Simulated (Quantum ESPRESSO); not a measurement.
# Angle-resolved view of trilayer ABC graphene, part 7 of 7

Wanted: the bands by layer, the work function or ionisation potential, and valence spectra of trilayer ABC graphene.

From the literature, measured:
- Work function, 3 ML region: 4.45 eV (threshold X-PEEM, erfc fit, Schottky corrected; furnace (CCS) grown on 6H-SiC(000-1), 3 ML region; local micron-scale region on SiC; graphene electron-doped by interface charge transfer; Schottky-corrected threshold). “Microscopic correlation between chemical and electronic states in epitaxial graphene on SiC(000-1)”, 2011, arxiv:1104.1359.

Quantum ESPRESSO 7.5; DFT, PBEsol, plane waves, ultrasoft GBRV pseudopotentials, scalar-relativistic.

So far, work function, upper face (eV): step 5 (planar potential and vacuum level) 4.34.

## Step 9: Other settings: self-consistent run: smearing = "mv" and degauss = 0.00735

This step: DFT, PBEsol, plane waves, ultrasoft GBRV pseudopotentials, scalar-relativistic; changed: smearing = "mv", degauss = 0.00735 (Quantum ESPRESSO 7.5).

Some settings are changed to see whether the read-outs move.

scf.in reads:

```
&control
  calculation = 'scf'
  prefix = 'pes'
  outdir = './tmp'
  pseudo_dir = './pp'
  tprnfor = .true.
/
&system
  ibrav = 0
  nat = 6
  ntyp = 1
  ecutwfc = 40.0
  ecutrho = 200.0
  occupations = 'smearing'
  nbnd = 20
  smearing = 'mv'
  degauss = 0.00735
/
&electrons
  conv_thr = 6e-09
  mixing_beta = 0.3
  electron_maxstep = 120
  mixing_mode = 'local-TF'
/
ATOMIC_SPECIES
C 12.0110 c_pbesol_v1.2.uspp.F.UPF
CELL_PARAMETERS angstrom
 2.456057480 0.000000000 0.000000000
 -1.228028740 2.127007180 0.000000000
 0.000000000 0.000000000 21.747576000
ATOMIC_POSITIONS crystal
C 0.000000000 0.000000000 0.653904770
C 0.333333330 0.666666670 0.653880400
C 0.333333330 0.666666670 0.500026090
C 0.666666670 0.333333330 0.499973910
C 0.666666670 0.333333330 0.346119600
C 0.000000000 0.000000000 0.346095230
K_POINTS automatic
18 18 1 0 0 0
```

On the command line:

```bash
$ OMP_NUM_THREADS=1 mpirun -n 8 pw.x -nk 8 -in scf.in > scf.out
```

Output:

```text
[banner, memory and clock lines left out]
Program PWSCF v.7.5 starts

          URL

     Message from routine setup:
     using ibrav=0 with symmetry is DISCOURAGED, use correct ibrav instead

     G-vector sticks info

     bravais-lattice index     =            0
     lattice parameter (alat)  =       4.6413  a.u.
     unit-cell volume          =     766.6814 (a.u.)^3
     number of atoms/cell      =            6
     number of atomic types    =            1
     number of electrons       =        24.00
     number of Kohn-Sham states=           20
     kinetic-energy cutoff     =      40.0000  Ry
     charge density cutoff     =     200.0000  Ry
     scf convergence threshold =      6.0E-09
     mixing beta               =       0.3000
     number of iterations used =            8  local-TF  mixing
     Exchange-correlation= SLA  PW   PSX  PSC
                           (   1   4  10   8   0   0   0)

     celldm(1)=   4.641276  celldm(2)=   0.000000  celldm(3)=   0.000000
     celldm(4)=   0.000000  celldm(5)=   0.000000  celldm(6)=   0.000000

     crystal axes: (cart. coord. in units of alat)
               a(1) = (   1.000000   0.000000   0.000000 )
               a(2) = (  -0.500000   0.866025   0.000000 )
               a(3) = (   0.000000   0.000000   8.854669 )

     reciprocal axes: (cart. coord. in units 2 pi/alat)
               b(1) = (  1.000000  0.577351 -0.000000 )
               b(2) = (  0.000000  1.154701  0.000000 )
               b(3) = (  0.000000 -0.000000  0.112935 )

     PseudoPot. # 1 for C  read from file:
     ./pp/c_pbesol_v1.2.uspp.F.UPF
     Pseudo is Ultrasoft + core correction, Zval =  4.0
     Generated by new atomic code, or converted to UPF format
     Using radial grid of  721 points,  4 beta functions with:
                l(1) =   0
                l(2) =   0
                l(3) =   1
                l(4) =   1
     Q(r) pseudized with  8 coefficients,  rinner =    1.100   1.100   1.100

     atomic species   valence    mass     pseudopotential
     C                 4.00    12.01100     C ( 1.00)

     12 Sym. Ops., with inversion, found

   Cartesian axes

     site n.     atom                  positions (alat units)
         1        C      tau(   1) = (   0.0000000   0.0000000   5.7901103  )
         2        C      tau(   2) = (  -0.0000000   0.5773500   5.7898945  )
         3        C      tau(   3) = (  -0.0000000   0.5773500   4.4275655  )
         4        C      tau(   4) = (   0.5000000   0.2886750   4.4271035  )
         5        C      tau(   5) = (   0.5000000   0.2886750   3.0647745  )
         6        C      tau(   6) = (   0.0000000   0.0000000   3.0645587  )

     number of k points=    37  Marzari-Vanderbilt smearing, width (Ry)=  0.0073
                       cart. coord. in units 2pi/alat
        k(    1) = (   0.0000000   0.0000000   0.0000000), wk =   0.0061728
        k(    2) = (   0.0000000   0.0641501   0.0000000), wk =   0.0370370
        k(    3) = (   0.0000000   0.1283001   0.0000000), wk =   0.0370370
        k(    4) = (   0.0000000   0.1924502   0.0000000), wk =   0.0370370
        k(    5) = (   0.0000000   0.2566002   0.0000000), wk =   0.0370370
        k(    6) = (   0.0000000   0.3207503   0.0000000), wk =   0.0370370
        k(    7) = (   0.0000000   0.3849004   0.0000000), wk =   0.0370370
        k(    8) = (   0.0000000   0.4490504   0.0000000), wk =   0.0370370
        k(    9) = (   0.0000000   0.5132005   0.0000000), wk =   0.0370370
        k(   10) = (   0.0000000  -0.5773505   0.0000000), wk =   0.0185185
        k(   11) = (   0.0555556   0.0962251   0.0000000), wk =   0.0370370
        k(   12) = (   0.0555556   0.1603751   0.0000000), wk =   0.0740741
        k(   13) = (   0.0555556   0.2245252   0.0000000), wk =   0.0740741
        k(   14) = (   0.0555556   0.2886753   0.0000000), wk =   0.0740741
        k(   15) = (   0.0555556   0.3528253   0.0000000), wk =   0.0740741
        k(   16) = (   0.0555556   0.4169754   0.0000000), wk =   0.0740741
[...]
k(   30) = (   0.1666667   0.5452755   0.0000000), wk =   0.0740741
        k(   31) = (   0.2222222   0.3849004   0.0000000), wk =   0.0370370
        k(   32) = (   0.2222222   0.4490504   0.0000000), wk =   0.0740741
        k(   33) = (   0.2222222   0.5132005   0.0000000), wk =   0.0740741
        k(   34) = (   0.2222222   0.5773505   0.0000000), wk =   0.0370370
        k(   35) = (   0.2777778   0.4811254   0.0000000), wk =   0.0370370
        k(   36) = (   0.2777778   0.5452755   0.0000000), wk =   0.0740741
        k(   37) = (   0.3333333   0.5773505   0.0000000), wk =   0.0123457

     Dense  grid:    36713 G-vectors     FFT dimensions: (  24,  24, 192)

     Smooth grid:    26313 G-vectors     FFT dimensions: (  20,  20, 180)

     Initial potential from superposition of free atoms

     starting charge      23.9998, renormalised to      24.0000

     negative rho (up, down):  3.371E-04 0.000E+00
     Starting wfcs are   24 randomized atomic wfcs

     per-process dynamical memory:    30.7 Mb

     Self-consistent Calculation

     iteration #  1     ecut=    40.00 Ry     beta= 0.30
     Davidson diagonalization with overlap
     ethr =  1.00E-02,  avg # of iterations =  5.2

     negative rho (up, down):  2.621E-06 0.000E+00

     total energy              =     -69.02006018 Ry
     estimated scf accuracy    <       0.58006682 Ry

     iteration #  2     ecut=    40.00 Ry     beta= 0.30
     Davidson diagonalization with overlap
     ethr =  2.42E-03,  avg # of iterations =  1.4

     total energy              =     -68.79269446 Ry
     estimated scf accuracy    <       0.37971030 Ry

     iteration #  3     ecut=    40.00 Ry     beta= 0.30
     Davidson diagonalization with overlap
     ethr =  1.58E-03,  avg # of iterations =  3.6

     total energy              =     -68.85699096 Ry
     estimated scf accuracy    <       0.02082569 Ry

     iteration #  4     ecut=    40.00 Ry     beta= 0.30
     Davidson diagonalization with overlap
     ethr =  8.68E-05,  avg # of iterations =  6.8

     total energy              =     -68.85088873 Ry
     estimated scf accuracy    <       0.02745712 Ry

     iteration #  5     ecut=    40.00 Ry     beta= 0.30
     Davidson diagonalization with overlap
     ethr =  8.68E-05,  avg # of iterations =  4.9

     total energy              =     -68.84937507 Ry
     estimated scf accuracy    <       0.00805769 Ry

     iteration #  6     ecut=    40.00 Ry     beta= 0.30
     Davidson diagonalization with overlap
     ethr =  3.36E-05,  avg # of iterations =  6.5

[...]
ethr =  3.71E-08,  avg # of iterations =  7.6

     negative rho (up, down):  4.130E-04 0.000E+00

     total energy              =     -68.84907575 Ry
     estimated scf accuracy    <       0.00000210 Ry

     iteration # 14     ecut=    40.00 Ry     beta= 0.30
     Davidson diagonalization with overlap
     ethr =  8.74E-09,  avg # of iterations =  2.2

     negative rho (up, down):  1.665E-04 0.000E+00

     total energy              =     -68.84907350 Ry
     estimated scf accuracy    <       0.00000099 Ry

     iteration # 15     ecut=    40.00 Ry     beta= 0.30
     Davidson diagonalization with overlap
     ethr =  4.15E-09,  avg # of iterations =  4.9

     negative rho (up, down):  1.514E-04 0.000E+00

     total energy              =     -68.84907358 Ry
     estimated scf accuracy    <       0.00000007 Ry

     iteration # 16     ecut=    40.00 Ry     beta= 0.30
     Davidson diagonalization with overlap
     ethr =  2.80E-10,  avg # of iterations =  1.7

     negative rho (up, down):  1.322E-04 0.000E+00

     total energy              =     -68.84907356 Ry
     estimated scf accuracy    <       0.00000003 Ry

     iteration # 17     ecut=    40.00 Ry     beta= 0.30
     Davidson diagonalization with overlap
     ethr =  1.14E-10,  avg # of iterations =  2.0

     negative rho (up, down):  1.199E-04 0.000E+00

     total energy              =     -68.84907355 Ry
     estimated scf accuracy    <       0.00000001 Ry

     iteration # 18     ecut=    40.00 Ry     beta= 0.30
     Davidson diagonalization with overlap
     ethr =  5.08E-11,  avg # of iterations =  2.0

     negative rho (up, down):  1.184E-04 0.000E+00

     total energy              =     -68.84907355 Ry
     estimated scf accuracy    <          6.3E-09 Ry

     iteration # 19     ecut=    40.00 Ry     beta= 0.30
     Davidson diagonalization with overlap
     ethr =  2.63E-11,  avg # of iterations =  2.0

     negative rho (up, down):  1.279E-04 0.000E+00

     End of self-consistent calculation

          k = 0.0000 0.0000 0.0000 (  3311 PWs)   bands (ev):

   -18.7401 -18.6300 -18.5181  -7.4856  -6.8093  -6.0568  -2.0584  -2.0584
    -2.0523  -2.0523  -2.0454  -2.0454   4.4230   4.7063   5.3495   6.5598
     6.7371   8.9043   9.0694   9.3026

          k = 0.0000 0.0642 0.0000 (  3302 PWs)   bands (ev):

   -18.6662 -18.5566 -18.4452  -7.3957  -6.7212  -5.9708  -2.3600  -2.3512
    -2.3414  -2.2202  -2.2123  -2.2032   4.5217   4.8057   5.4486   6.6519
     6.8355   8.9957   9.1321   9.3455

          k = 0.0000 0.1283 0.0000 (  3298 PWs)   bands (ev):

   -18.4446 -18.3365 -18.2266  -7.1267  -6.4576  -5.7142  -3.1880  -3.1729
    -3.1567  -2.6476  -2.6365  -2.6240   4.8178   5.1041   5.7459   6.9284
     7.1304   9.2352   9.2710   9.4136

          k = 0.0000 0.1925 0.0000 (  3288 PWs)   bands (ev):

   -18.0765 -17.9708 -17.8634  -6.6813  -6.0217  -5.2905  -4.3770  -4.3539
    -4.3296  -3.2199  -3.2058  -3.1907   5.3106   5.6004   6.2411   7.3867
     7.6200   9.2368   9.2983   9.3928

          k = 0.0000 0.2566 0.0000 (  3294 PWs)   bands (ev):

   -17.5637 -17.4613 -17.3575  -6.0652  -5.7687  -5.7371  -5.7047  -5.4197
    -4.7069  -3.8262  -3.8103  -3.7930   5.9983   6.2915   6.9323   8.0009
     8.2859   8.7988   8.9792   9.0755

          k = 0.0000 0.3208 0.0000 (  3288 PWs)   bands (ev):

   -16.9092 -16.8111 -16.7116  -7.2481  -7.2079  -7.1668  -5.2870  -4.6631
    -4.3897  -4.3723  -4.3536  -3.9780   6.8721   7.0632   7.2706   7.4796
     7.7046   7.8394   8.7524   8.8885

          k = 0.0000 0.3849 0.0000 (  3268 PWs)   bands (ev):

   -16.1176 -16.0248 -15.9306  -8.7370  -8.6882  -8.6385  -4.8623  -4.8441
    -4.8244  -4.3664  -3.7747  -3.1318   5.5428   5.8738   6.2156   7.9329
     8.2587   8.6108   8.7217   8.8079

          k = 0.0000 0.4491 0.0000 (  3276 PWs)   bands (ev):

   -15.1977 -15.1110 -15.0232 -10.1806 -10.1241 -10.0666  -5.2159  -5.1969
    -5.1766  -3.3437  -2.8063  -2.2362   4.0094   4.3748   4.7577   8.4155
     8.5382   8.6721   9.2493   9.5740

          k = 0.0000 0.5132 0.0000 (  3272 PWs)   bands (ev):

[...]
8.4471   8.5911  10.6382  11.0116

          k = 0.0000-0.5774 0.0000 (  3292 PWs)   bands (ev):

[...]
8.4120   8.5591  12.1653  12.1788

          k = 0.0556 0.0962 0.0000 (  3301 PWs)   bands (ev):

[...]
7.0322   9.1745   9.2600   9.4434

          k = 0.0556 0.1604 0.0000 (  3297 PWs)   bands (ev):

[...]
7.4253   9.4436   9.4683   9.6599

          k = 0.0556 0.2245 0.0000 (  3292 PWs)   bands (ev):

[...]
8.0109   9.3868   9.4071   9.5175

          k = 0.0556 0.2887 0.0000 (  3296 PWs)   bands (ev):

[...]
8.1153   8.3457   8.5683   8.7877

          k = 0.0556 0.3528 0.0000 (  3272 PWs)   bands (ev):

[...]
7.7914   8.4063   9.0178   9.1626

          k = 0.0556 0.4170 0.0000 (  3282 PWs)   bands (ev):

[...]
8.7889   8.9273   9.0505   9.1236

          k = 0.0556 0.4811 0.0000 (  3289 PWs)   bands (ev):

[...]
k = 0.1667 0.5453 0.0000 (  3262 PWs)   bands (ev):

[...]
10.9503  11.1690  11.9242  12.0782

          k = 0.2222 0.3849 0.0000 (  3291 PWs)   bands (ev):

[...]
9.3976  10.0456  10.7978  11.2983

          k = 0.2222 0.4491 0.0000 (  3260 PWs)   bands (ev):

[...]
10.5604  11.1222  11.7593  11.9599

          k = 0.2222 0.5132 0.0000 (  3237 PWs)   bands (ev):

[...]
11.5762  11.7838  11.9756  12.3314

          k = 0.2222 0.5774 0.0000 (  3232 PWs)   bands (ev):

   -12.5916 -12.5546 -12.5147 -11.6903 -11.6642 -11.6437  -8.4028  -8.3637
    -8.3234  -0.6726  -0.4399  -0.1637   2.0655   2.1365   2.1581  11.7159
    11.8110  11.9101  12.3630  12.6591

          k = 0.2778 0.4811 0.0000 (  3247 PWs)   bands (ev):

   -13.4411 -13.3676 -13.2931 -10.3601 -10.3302 -10.2993  -8.8507  -8.8281
    -8.8072  -1.3355  -0.8863  -0.4188   2.4819   2.7143   2.9420  11.3802
    11.4468  11.6481  11.8089  12.9244

          k = 0.2778 0.5453 0.0000 (  3229 PWs)   bands (ev):

   -12.4729 -12.4131 -12.3530 -11.1976 -11.1601 -11.1209  -9.2964  -9.2660
    -9.2342  -0.3418  -0.0150   0.3185   1.6314   1.8201   2.0178  11.4113
    11.4940  11.5746  12.8390  13.4235

          k = 0.3333 0.5774 0.0000 (  3213 PWs)   bands (ev):

   -11.6708 -11.6708 -11.6198 -11.6185 -11.5722 -11.5722  -9.7421  -9.7421
    -9.7416   0.5722   0.5722   0.9111   0.9295   1.2670   1.2670  11.2684
    11.3598  11.3598  13.6019  13.6452

     the Fermi energy is     0.9341 ev

!    total energy              =     -68.84907354 Ry
     estimated scf accuracy    <          1.7E-09 Ry
     smearing contrib. (-TS)   =      -0.00002917 Ry
     internal energy E=F+TS    =     -68.84904436 Ry

     The total energy is F=E-TS. E is the sum of the following terms:
     one-electron contribution =    -849.09330471 Ry
     hartree contribution      =     431.03433701 Ry
     xc contribution           =     -21.66640997 Ry
     ewald contribution        =     370.87633330 Ry

     convergence has been achieved in  19 iterations

     negative rho (up, down):  1.279E-04 0.000E+00

     Forces acting on atoms (cartesian axes, Ry/au):

     atom    1 type  1   force =     0.00000000   -0.00000000    0.00092025
     atom    2 type  1   force =     0.00000000    0.00000000    0.00089341
     atom    3 type  1   force =     0.00000000   -0.00000000   -0.00001656
     atom    4 type  1   force =     0.00000000    0.00000000    0.00001656
     atom    5 type  1   force =     0.00000000   -0.00000000   -0.00089341
     atom    6 type  1   force =     0.00000000   -0.00000000   -0.00092025

     Total force =     0.001814     Total SCF correction =     0.000074

     XML data file, charge density, pseudopotentials, collected wavefunctions

                                        0.00s GPU  (     528 calls)
```

Run time: 11 s. Hardware: 8 MPI ranks of Arm Neoverse V2, shared host; 89 s of CPU time.

This step gave:

- free energy: -936.7394 eV
- Fermi energy: 0.9341 eV

Against step 4 (now occupations mv and smearing width 0.1 eV), the free energy moves by +0.1 meV an atom.

## Step 10: Other settings: planar potential: smearing = "mv" and degauss = 0.00735

pp.x writes the bare plus Hartree potential and average.x takes its planar mean, whose flat part in the vacuum is the vacuum level.

pp.in reads:

```
&inputpp
  prefix = 'pes'
  outdir = './tmp'
  filplot = 'v.dat'
  plot_num = 11
/
```

average.in reads:

```
1
v.dat
1.0
400
3
3.779
```

On the command line:

```bash
$ OMP_NUM_THREADS=1 pp.x -in pp.in > pp.out
$ OMP_NUM_THREADS=1 average.x < average.in > average.out
```

Output:

```text
[banner, memory and clock lines left out]
Program POST-PROC v.7.5 starts

          URL

     ./tmp/pes.save/

     IMPORTANT: XC functional enforced from input :
     Exchange-correlation= PBESOL
                           (   1   4  10   8   0   0   0)
     Any further DFT definition will be discarded
     Please, verify this is what you really want

     G-vector sticks info

     negative rho (up, down):  1.279E-04 0.000E+00

     Calling punch_plot, plot_num =  11
     Writing data to file  v.dat
     Message from routine chdens:
     namelist plot not found or invalid, exiting
```

Wall time 1.2 s (1 MPI rank).

Numbers from this step:

```yaml
work_function_upper_face: 4.322 eV
work_function_lower_face: 4.322 eV
```

From the Fermi level. The planar mean, electrostatic potential by z:

```csv
z (Å),"planar mean, electrostatic potential (eV)"
0,4.32
2,4.32
4,4.32
6,3.95
8,-10.3
10,0.635
12,2.79
14,-23.3
16,4.17
18,4.32
20,4.32
```

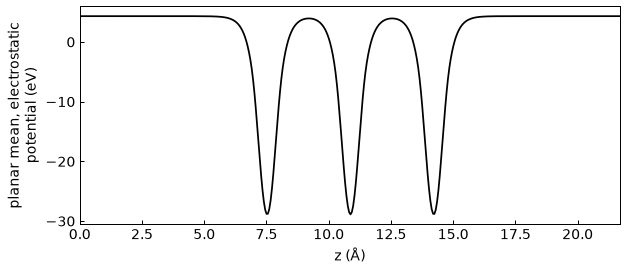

Planar mean, electrostatic potential, plotted against z.

## Step 11: Results

```
work function : 4.34 eV
```

In words: The Fermi level of trilayer ABC graphene lies 4.34 eV below the vacuum. No difference from the measured values is worked out, since they weren't matched one to one with these outputs. The in-plane lattice is the parent's, not this functional's own. Small or evenly spaced maxima in the DOS and spectra can be ripples of the k-mesh.

[Logs are printed without paths, hosts, clocks, repeated set-up lines and the standing remarks that a program may print on its own settings, such as how far it seeks lower states.]

[Hosts, paths, dates, database ids (printed as entryN), source tags and the programs' standing remarks are cut or masked in the printed files.]

[Maps of the electrostatic potential energy from the unnamed code leave out the sawtooth potential of an applied field or a dipole correction, so their vacuum need not be flat; work functions include it.]
